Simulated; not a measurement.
# SiC: band gap by functional

Moissanite 3C (SiC), cubic, space group F4̄3m (No. 216); a = 4.358 Å. Every run used the same cell, in the unnamed code. The run uses the measured cell.

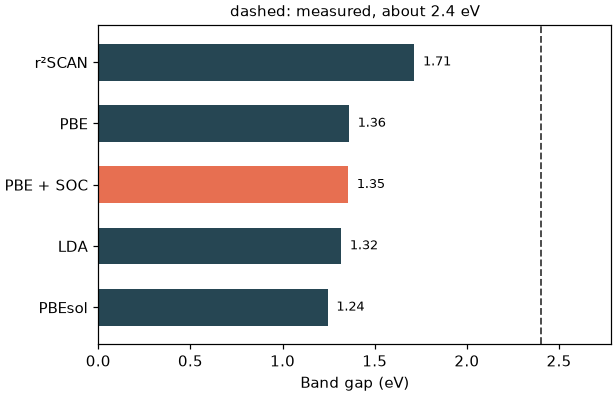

PBEsol gives the smallest gap, 1.24 eV, and r²SCAN the largest, 1.71 eV. Spin–orbit coupling (SOC) changes the gap of PBE by less than 0.02 eV. Beside the measured gap of about 2.4 eV, PBEsol lies 48 % too low and r²SCAN 29 % too low. All place the valence top at Γ and the conduction bottom at X.

Values given without a source come from calculations.

Measured cost of this study's runs, whether or not they are used above (LDA, SiC, 2 atoms), all on 4 threads of Arm Neoverse V1, shared host:

| program | run | k-mesh | cutoff | dense mesh | runs | wall time |
| --- | --- | --- | --- | --- | --- | --- |
| unnamed code | SCF | 8×8×8 | 420 eV | – | 4 | 0.39 to 0.94 s each |
| unnamed code | SCF | 10×10×10 | 420 eV | – | 1 | 0.6 s |
| unnamed code | SCF, dense-mesh levels and bands, from a saved state | 10×10×10 | 420 eV | 24×24×24 | 1 | 2.5 s |
| unnamed code | SCF and states at listed k-points, from a saved state | 10×10×10 | 420 eV | – | 1 | 1.1 s |
| BoltzTraP2 | BoltzTraP2 interpolation and integration | – | – | 24×24×24 | 1 | 8.4 s |
| unnamed code | SCF and states at listed k-points | 8×8×8 | 420 eV | – | 4 | 0.51 to 0.73 s each |
| unnamed code | relaxation of atoms and states at listed k-points | 8×8×8 | 420 eV | – | 2 | 2.1 s each |
| unnamed code | DFPT phonons | 10×10×10 | 420 eV | – | 1 | 7.6 s |
